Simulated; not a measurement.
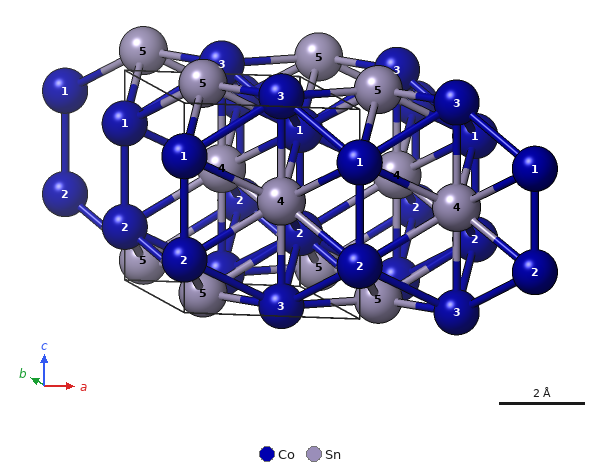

The structure as given in the input (ball-and-stick view of the cell of the calculation, repeated 2 × 2 × 1, seen slightly off an axis; atoms are numbered from 1 in the order of the input). An atom can appear more than once, as a periodic image. Near neighbours in the periodic cell (some may lie outside the picture): Co has 5 Co at 2.50 to 2.76 Å and 6 Sn at 2.74 to 2.76 Å; Co has 6 Co at 2.76 Å and 5 Sn at 2.44 to 2.53 Å; Sn has 8 Co at 2.53 to 2.74 Å; Sn has 9 Co at 2.44 to 2.76 Å.

Run report: Co$_{3}$Sn$_{2}$, single-point calculation

System: Co$_{3}$Sn$_{2}$ (P-6m2, 5 atoms in the cell).
Method: DFT PBEsol, scalar-relativistic, plane waves, PAW, spin-polarised.

The structure derives from a Materials Project entry. It belongs to a series of runs on one base structure; here: smearing: gaussian 0.01 eV. Figures and captions count atoms from 1; the log counts them from 0 in places.

**Log**
```
Engine: dft, x86_64-unknown-linux-gnu
Pseudopotentials: kind: paw
Pseudopotential: Co, paw, valence charge 17, recommended cutoff 420 eV (normal), Co.paw
Pseudopotential: Sn, paw, valence charge 14, recommended cutoff 420 eV (normal), Sn.paw
Functional definition: PBEsol
  exchange = pbesol_x
  correlation = pbesol_c
Crystal: 5 atoms, lattice volume = 78.255 Å³
Basis set: ecut = 420 eV, 1499 PW (Γ), exchange–correlation on 60×60×72 points (8 copies of the dense FFT grid, shifted against one another)
Bands: 50, of which v1, the nominal top of the filled ones, is band 40 counted from 1 (39 counted from 0)
Symmetry: 12 space group operations
Space group: P-6m2 (ITA 187), of the structure as read, at distance tolerance 4.3e-5 Å
Magnetic group: BNS 187.209 (UNI 1439), of the structure as read, at distance tolerance 4.3e-5 Å
k-points: 95 of 1152 (time reversal used)
Non-local potential: Co, projectors of the file, l = 0: 3, l = 1: 2, l = 2: 3, l = 3: 1
Non-local potential: Sn, projectors of the file, l = 0: 2, l = 1: 2, l = 2: 2, l = 3: 2
PAW form: soft (Blöchl's): semilocal exchange-correlation on the pseudo side does not see the compensation charge
PAW frozen core: Co, regenerated for the run's functional, and the local potential with it (the file was generated under x = pbe(κ = 0.804, μ = 0.2195149727645171), c = pbe(β = 0.06672455060314922))
PAW frozen core: Sn, regenerated for the run's functional, and the local potential with it (the file was generated under x = pbe(κ = 0.804, μ = 0.2195149727645171), c = pbe(β = 0.06672455060314922))
PAW one-centre angular grid: Co, 590 points (default); XC on 64 Gauss nodes
PAW one-centre angular grid: Sn, 590 points (default); XC on 64 Gauss nodes
Initial density: superposition of atomic densities (chi_scale 0.1, normalization cell)
Starting moments: Σ|m| = 3.05 μB on 3 of 5 sites
Initial wavefunctions: pseudopotential atomic-orbital guess
Functional: x = pbesol(κ = 0.804, μ = 0.12345679012345678), c = pbesol(β = 0.046)
iter 1 solved again at ethr=2.46e-3 eV; its pass at ethr=3.10e-3 eV (dr2=1.95e0 eV) is discarded
SCF iter   1: F=—  HF=-27174.905926 eV  |F-HF|=—  |Δ(HF+E_count)|=         —  Δρ=5.25e-2 (↑2.67e-2 ↓5.25e-2)  dr2=1.96e0  dr2_m=8.46e-1  M=3.579 μB ∫|m|=3.927 μB  β_m=0.30  ethr=2.46e-3  ⟨swp⟩=1.1  Hψ=46750  notcnv=0
Mixer restart at iter 1: flushing history
preconditioner: auto → Kerker (q_TF=auto, 2.733 Å⁻¹)  [metal: Δε(μ)=0.002 eV  Ē_g=13.293 eV  σ=0.010 eV  W_gap=0.08  n_scr=22 (ndim 8)  ℏωp=31.1 eV  f_vac=0.000  D(μ)=20.18/eV (n_scr^D=424)]
spin=Collinear: Kerker preconditioning applied to the charge; magnetization (m = ρ↑ − ρ↓) channel mixes plain (no charge-response kernel on spin).
SCF iter   2: F=—  HF=-27175.613682 eV  |F-HF|=—  |Δ(HF+E_count)|=   7.08e-1  Δρ=2.75e-2 (↑2.75e-2 ↓2.23e-2)  dr2=1.92e0  dr2_m=2.52e-1  M=3.359 μB ∫|m|=3.729 μB  β_m=0.47  ethr=2.46e-3  ⟨swp⟩=2.0  Hψ=11481  notcnv=0
SCF iter   3: F=—  HF=-27177.398056 eV  |F-HF|=—  |Δ(HF+E_count)|=    1.78e0  Δρ=2.02e-2 (↑1.28e-2 ↓2.02e-2)  dr2=1.73e0  dr2_m=2.72e-2  M=2.909 μB ∫|m|=3.333 μB  β_m=0.69  ethr=2.43e-3  ⟨swp⟩=2.1  Hψ=11664  notcnv=0  defer=47
SCF iter   4: F=—  HF=-27178.400704 eV  |F-HF|=—  |Δ(HF+E_count)|=    1.00e0  Δρ=2.70e-2 (↑1.27e-2 ↓2.70e-2)  dr2=1.65e0  dr2_m=5.18e-2  M=2.499 μB ∫|m|=2.945 μB  β_m=0.39  ethr=2.20e-3  ⟨swp⟩=2.0  Hψ=12023  notcnv=0  defer=872
SCF iter   5: F=—  HF=-27178.442554 eV  |F-HF|=—  |Δ(HF+E_count)|=   4.19e-2  Δρ=1.48e-2 (↑1.12e-2 ↓1.48e-2)  dr2=3.58e-1  dr2_m=6.07e-3  M=2.439 μB ∫|m|=2.860 μB  β_m=0.58  ethr=2.09e-3  ⟨swp⟩=2.0  Hψ=13194  notcnv=0  defer=875
SCF iter   6: F=—  HF=-27178.275526 eV  |F-HF|=—  |Δ(HF+E_count)|=   1.67e-1  Δρ=1.65e-2 (↑5.07e-3 ↓1.65e-2)  dr2=1.90e-1  dr2_m=2.88e-2  M=2.280 μB ∫|m|=2.709 μB  β_m=0.79  ethr=4.53e-4  ⟨swp⟩=2.9  Hψ=15863  notcnv=0  defer=849
SCF iter   7: F=—  HF=-27178.332516 eV  |F-HF|=—  |Δ(HF+E_count)|=   5.70e-2  Δρ=2.28e-3 (↑2.19e-3 ↓2.28e-3)  dr2=1.26e-2  dr2_m=1.10e-4  M=2.381 μB ∫|m|=2.829 μB  β_m=0.83  ethr=2.41e-4  ⟨swp⟩=2.0  Hψ=13126  notcnv=0  defer=849
SCF iter   8: F=—  HF=-27178.341755 eV  |F-HF|=—  |Δ(HF+E_count)|=   9.24e-3  Δρ=1.22e-3 (↑7.72e-4 ↓1.22e-3)  dr2=1.55e-3  dr2_m=4.47e-4  M=2.414 μB ∫|m|=2.871 μB  β_m=0.91  ethr=1.60e-5  ⟨swp⟩=2.3  Hψ=18747  notcnv=0  defer=858
SCF iter   9: F=—  HF=-27178.341686 eV  |F-HF|=—  |Δ(HF+E_count)|=   6.97e-5  Δρ=4.97e-4 (↑4.97e-4 ↓2.55e-4)  dr2=2.49e-4  dr2_m=6.26e-5  M=2.411 μB ∫|m|=2.868 μB  β_m=0.88  ethr=1.96e-6  ⟨swp⟩=2.0  Hψ=14493  notcnv=0  defer=856
SCF iter  10: F=—  HF=-27178.341711 eV  |F-HF|=—  |Δ(HF+E_count)|=   2.55e-5  Δρ=2.78e-4 (↑2.78e-4 ↓1.41e-4)  dr2=1.12e-4  dr2_m=7.42e-6  M=2.412 μB ∫|m|=2.869 μB  β_m=0.94  ethr=3.15e-7  ⟨swp⟩=2.2  Hψ=14220  notcnv=0  defer=856
SCF iter  11: F=—  HF=-27178.341708 eV  |F-HF|=—  |Δ(HF+E_count)|=   3.24e-6  Δρ=1.30e-4 (↑1.00e-4 ↓1.30e-4)  dr2=2.63e-5  dr2_m=1.50e-6  M=2.415 μB ∫|m|=2.872 μB  β_m=0.97  ethr=1.42e-7  ⟨swp⟩=2.1  Hψ=11617  notcnv=0  defer=856
SCF iter  12: F=—  HF=-27178.341707 eV  |F-HF|=—  |Δ(HF+E_count)|=   8.41e-7  Δρ=6.28e-5 (↑1.73e-5 ↓6.28e-5)  dr2=2.90e-6  dr2_m=5.18e-7  M=2.414 μB ∫|m|=2.871 μB  β_m=0.93  ethr=3.33e-8  ⟨swp⟩=2.0  Hψ=11260  notcnv=0  defer=856
SCF iter  13: F=—  HF=-27178.341707 eV  |F-HF|=—  |Δ(HF+E_count)|=   2.55e-8  Δρ=3.50e-5 (↑2.61e-5 ↓3.50e-5)  dr2=1.47e-6  dr2_m=1.99e-7  M=2.413 μB ∫|m|=2.871 μB  β_m=0.96  ethr=3.67e-9  ⟨swp⟩=2.0  Hψ=16481  notcnv=0  defer=856
SCF iter  14: F=—  HF=-27178.341707 eV  |F-HF|=—  |Δ(HF+E_count)|=   2.23e-8  Δρ=3.15e-5 (↑1.68e-5 ↓3.15e-5)  dr2=1.20e-6  dr2_m=7.27e-8  M=2.413 μB ∫|m|=2.871 μB  β_m=0.82  ethr=1.86e-9  ⟨swp⟩=2.0  Hψ=16726  notcnv=0  defer=856
SCF iter  15: F=—  HF=-27178.341707 eV  |F-HF|=—  |Δ(HF+E_count)|=   2.13e-7  Δρ=2.34e-5 (↑1.13e-5 ↓2.34e-5)  dr2=5.80e-7  dr2_m=2.95e-8  M=2.413 μB ∫|m|=2.870 μB  β_m=0.82  ethr=1.52e-9  ⟨swp⟩=2.0  Hψ=14247  notcnv=0  defer=856
SCF iter  16: F=—  HF=-27178.341707 eV  |F-HF|=—  |Δ(HF+E_count)|=   9.93e-8  Δρ=9.47e-6 (↑4.21e-6 ↓9.47e-6)  dr2=9.93e-8  dr2_m=5.37e-9  M=2.413 μB ∫|m|=2.871 μB  β_m=0.91  ethr=7.34e-10  ⟨swp⟩=2.0  Hψ=11050  notcnv=0  defer=856
SCF iter  17: F=-27178.341707 eV  HF=-27178.341707 eV  |F-HF|=5.36e-8  |Δ(HF+E_count)|=   9.03e-9  Δρ=5.73e-6 (↑3.29e-6 ↓5.73e-6)  dr2=5.80e-8  dr2_m=1.27e-9  M=2.413 μB ∫|m|=2.871 μB  ethr=1.26e-10  ⟨swp⟩=8.8  Hψ=40868  notcnv=0
SCF 1 converged in 17 iterations: F = -27178.341707 eV  dr2 = 5.80e-8
  greatest PAW one-centre occupation: 1.002 electrons in one spin orbital (limit 2), on the Co atom at site 1 (counted from 0), in its partial waves of l = 1
```

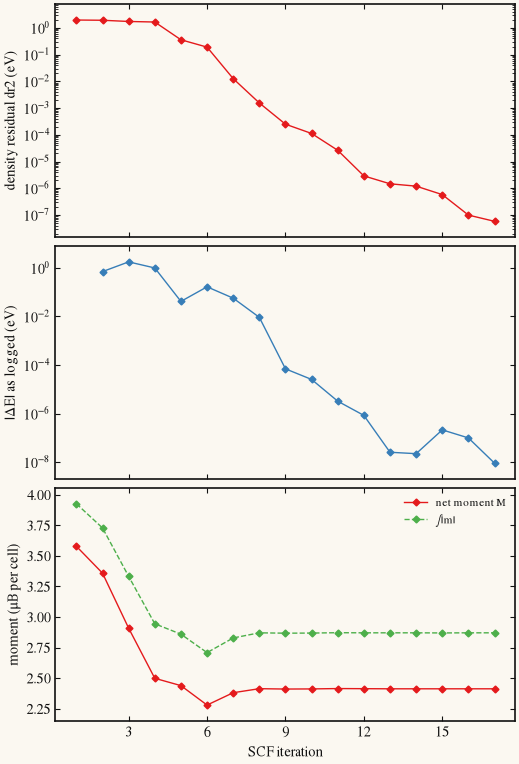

Convergence of the self-consistent field: density residual dr2, size of the energy change and magnetic moment against the SCF iteration. The residual falls at every step. The net moment goes from 3.6 to 2.4 μB per cell.

```
SCF converged after 17 iterations
Magnetization: 2.4131 μB (40.7066 up, 38.2934 down)
Absolute magnetization: 2.8707 μB (∫|ρ↑−ρ↓|, with the PAW one-centre terms)
Spin contamination: 0.0786 ħ² per cell (⟨S²⟩ above its minimum at these occupations)
Per-site moments (μB) at R_I (Å): [(1.0853633161398613, 1.02981033447435), (1.085363316139861, 1.02981033447435), (0.44262235946810125, 1.005735081307761), (-0.026659488575907896, 1.0450386375), (-0.02173684565684164, 1.005735081307761)]
Free energy (F): -27178.341707 eV
Harris-Foulkes:  -27178.341707 eV  (|F-HF|=5.36e-8)
Internal energy: -27178.341369 eV  (E = F + TS)
E sigma→0 (E₀):  -27178.341538 eV
Entropy (-TS):   -0.000338 eV (-0.068 meV/atom)
Fermi energy:    15.067616 eV
--- Per-component energies (eV) ---
  E_band       = -923.944632
  E_kinetic    = 1740.375606
  E_local      = -11819.585481  (includes V_loc(G=0)·N_el)
  E_nonlocal   = 1323.351337
  E_hartree    = 5417.742037
  E_xc         = -1229.623389
  E_vxc        = -805.271787  (∫ρ·V_xc dr)
  E_paw        = -12594.371767  (= ΣΔE_a)
  E_vpaw       = -2198.289753  (= ΣTr[D̂ρ^β])
  E_aug_tail   = 0.000136  (compensation charges beyond the density's cutoff)
  E_ewald      = -10017.364786
  E_core_change = 1.134937  (= ΣΔE_core)
  E_smearing   = -0.000338  (= −TS)
  E_closure    = -0.000000  (closes the sum)
  Σ components = -27178.341707   (vs F -27178.341707, Δ=0.00e0)
--- Forces (eV/Å), atoms counted from 1 ---
  atom   1  Co    -0.00000000    -0.00000000     0.00933252
  atom   2  Co    -0.00000000    -0.00000000    -0.00933252
  atom   3  Co    -0.00000000    -0.00000000     0.00000000
  atom   4  Sn     0.00000000     0.00000000    -0.00000000
  atom   5  Sn    -0.00000000    -0.00000000     0.00000000
  max |Σ_I F_I| component: 1.53e-16 eV/Å
--- Stress (GPa, compression-positive) ---
       -6.112106      -0.000000      -0.000000
       -0.000000      -6.112106       0.000000
       -0.000000       0.000000      -6.200702
  P = ⅓ Tr σ = -6.1416 GPa (-61.416 kbar)
--- Band table (eV; the first three rows and the last of 190) ---
  k-point 0 ↑: bands = ["-79.7905", "-79.7754", "-79.3212", "-43.5473", "-43.4045", "-43.0891", "-43.0891", "-43.0732", "-43.0732", "-42.7903", "-42.7903", "-42.7716", "-6.0182", "-5.9739", "-5.9739", "-5.9193", "-5.9193", "-5.8471", "-5.7974", "-5.7974", "-5.7780", "-5.7780", "4.0502", "8.8620", "10.3079", "11.3564", "11.3564", "12.1278", "12.5041", "12.5041", "12.8245", "12.8245", "13.3907", "13.3907", "14.0321", "14.0321", "14.4744", "14.4744", "14.6838", "15.5706", "17.2187", "17.2187", "18.2992", "18.6064", "18.6064", "19.9929", "20.1506", "21.5041", "21.5041", "23.2750"]
  k-point 1 ↑: bands = ["-79.7900", "-79.7759", "-79.3212", "-43.5420", "-43.4098", "-43.0885", "-43.0885", "-43.0738", "-43.0738", "-42.7903", "-42.7903", "-42.7717", "-6.0174", "-5.9734", "-5.9734", "-5.9207", "-5.9207", "-5.8445", "-5.7971", "-5.7971", "-5.7772", "-5.7772", "4.1418", "8.2904", "10.7946", "11.3845", "11.3845", "12.2073", "12.4824", "12.4824", "12.8237", "12.8237", "13.3402", "13.3402", "14.0635", "14.0635", "14.4531", "14.4531", "14.5453", "15.7812", "17.3475", "17.3475", "18.3986", "18.6423", "18.6423", "19.5601", "20.3836", "21.2713", "21.2713", "22.7935"]
  k-point 2 ↑: bands = ["-79.7884", "-79.7776", "-79.3212", "-43.5270", "-43.4249", "-43.0868", "-43.0868", "-43.0756", "-43.0756", "-42.7903", "-42.7903", "-42.7719", "-6.0156", "-5.9715", "-5.9715", "-5.9249", "-5.9249", "-5.8381", "-5.7950", "-5.7950", "-5.7765", "-5.7765", "4.4119", "7.3569", "11.4468", "11.4624", "11.4624", "12.3962", "12.3962", "12.4395", "12.8505", "12.8505", "13.2355", "13.2355", "14.1210", "14.1210", "14.2504", "14.4012", "14.4012", "16.2566", "17.7002", "17.7002", "18.7372", "18.7372", "18.7441", "18.9506", "20.5693", "20.7583", "20.7583", "21.9558"]
  k-point 94 ↓: bands = ["-78.7979", "-78.5239", "-78.5211", "-42.2789", "-42.2781", "-42.2734", "-42.0928", "-42.0687", "-41.9316", "-41.9304", "-41.9294", "-41.9271", "-6.0085", "-5.9808", "-5.9775", "-5.9359", "-5.9284", "-5.8210", "-5.8085", "-5.8052", "-5.8029", "-5.8023", "7.3545", "7.8487", "9.6803", "10.6238", "10.7913", "11.1547", "12.6486", "13.4928", "13.6835", "13.7328", "13.8542", "14.0182", "14.2955", "14.4694", "14.5499", "14.9786", "15.0133", "15.1483", "15.4416", "15.4783", "16.1690", "21.2460", "22.1677", "23.1156", "23.3026", "23.4604", "23.5307", "24.6552"]
--- Löwdin populations: 5 sites ---
  site symbol       q [e]    m [muB]
     0     Co     16.5820     1.0893
     1     Co     16.5820     1.0893
     2     Co     16.6924     0.4430
     3     Sn     14.3010    -0.0751
     4     Sn     14.2589    -0.0741
  spilling = 0.007387 (of n_electrons = 79.000000)
```

**File populations.tsv**
```
# site	symbol	l	j	q_up	q_dn
# orbitals = lowdin
# n_electrons = 79.000000
# spilling = 0.007387
0	Co	0_3S	-	0.991284	0.991635
0	Co	0_4S	-	0.316649	0.314971
0	Co	1_3P	-	2.997929	2.997889
0	Co	2_3D	-	4.529799	3.441888
1	Co	0_3S	-	0.991284	0.991635
1	Co	0_4S	-	0.316649	0.314971
1	Co	1_3P	-	2.997929	2.997889
1	Co	2_3D	-	4.529799	3.441888
2	Co	0_3S	-	0.986022	0.986106
2	Co	0_4S	-	0.287114	0.291864
2	Co	1_3P	-	2.996289	2.996462
2	Co	2_3D	-	4.298303	3.850257
3	Sn	0_5S	-	0.741956	0.747183
3	Sn	1_5P	-	1.374636	1.444498
3	Sn	2_4D	-	4.996354	4.996355
4	Sn	0_5S	-	0.727405	0.728057
4	Sn	1_5P	-	1.369596	1.443532
4	Sn	2_4D	-	4.995440	4.994914
```

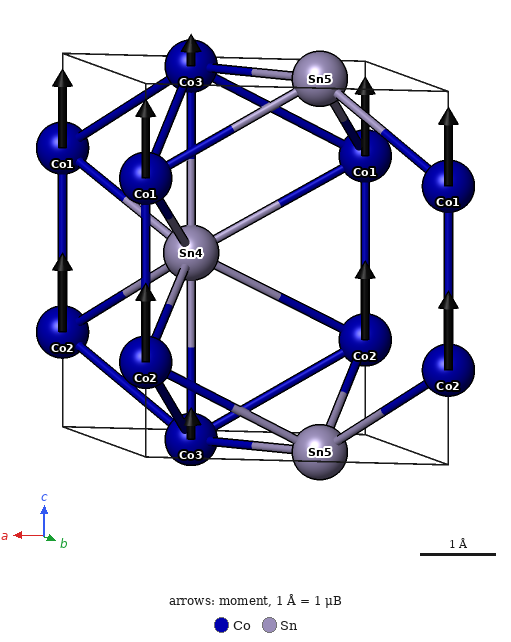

Magnetic moments of the sites as black arrows (ball-and-stick view of the cell of the calculation, seen at an oblique angle; atoms are numbered from 1 in the order of the input); small moments hardly show. The run is collinear, so the axis drawn is arbitrary. Site moments: Co1, Co2 (1.09 μB); Co3 (0.44 μB). They are counted near the atoms and needn't add up to the moment of the cell.

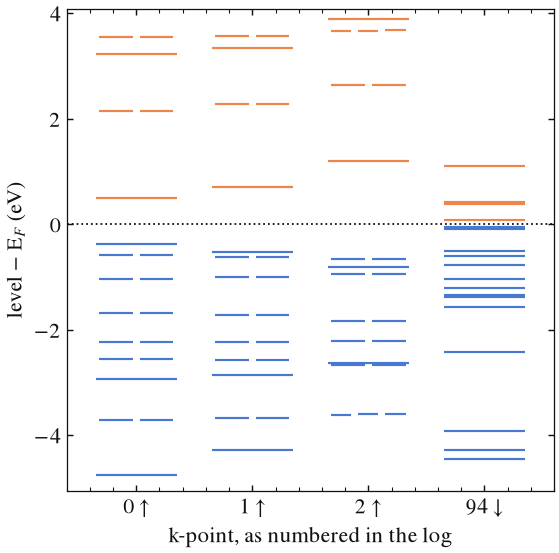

Kohn–Sham levels near the Fermi level (dotted) at the few k-points that the log prints; levels within 0.02 eV of each other stand side by side. The system is metallic on the full mesh.

This output came from the following input.

**The input**
```yaml
crystal:
  lattice:
    - [4.2229921449, 0.0, 0.0]
    - [-2.1114960725, 3.6572184775, 0.0]
    - [0.0, 0.0, 5.066854]
  atoms:
    - { symbol: Co, position: [0.0, 0.0, 0.746357], spin: 1.25 }
    - { symbol: Co, position: [0.0, 0.0, 0.253643], spin: 1.25 }
    - { symbol: Co, position: [0.6666666667, 0.3333333333, 0.0], spin: 0.55 }
    - { symbol: Sn, position: [0.6666666667, 0.3333333333, 0.5] }
    - { symbol: Sn, position: [0.3333333333, 0.6666666667, 0.0] }
basis:
  ecutwfc: 420
kpoints:
  mp_grid: { grid: [12, 12, 8] }
hamiltonian:
  xc: pbesol
scf:
  occupations: { method: gaussian, width: 0.01 }
output:
  forces: true
  stress: true
  eigenvalues: true
  populations: true
magnetization:
  spin_polarized: true
```

Run as:
```bash
dft run input.yaml --threads 1 --pin off --max-ram 2560MiB --backend cpu --events-out ev --progress --plain --runs-dir out
```

**Key numbers**

- outcome: converged
- space group (tolerance 0.01 Å): P-6m2 (187)
- electrons treated: 79
- free energy: −27178.3417 eV
- Fermi energy: 15.068 eV
- gap on the k-point mesh: none (metallic)
- net moment of the cell: 2.41 μB
- integrated absolute moment: 2.87 μB
- pressure: −6.14 GPa
- largest force (length of the vector): 0.009 eV/Å
- hardware: 1 thread of Intel Xeon @ 2.50GHz (Skylake/Cascade Lake), 189 GiB of memory available, shared host
- wall time: 4 min
- peak memory: 0.78 GiB

**Notes**

The cell is under a tension of 6.1 GPa at this level, so it is not at its equilibrium volume.
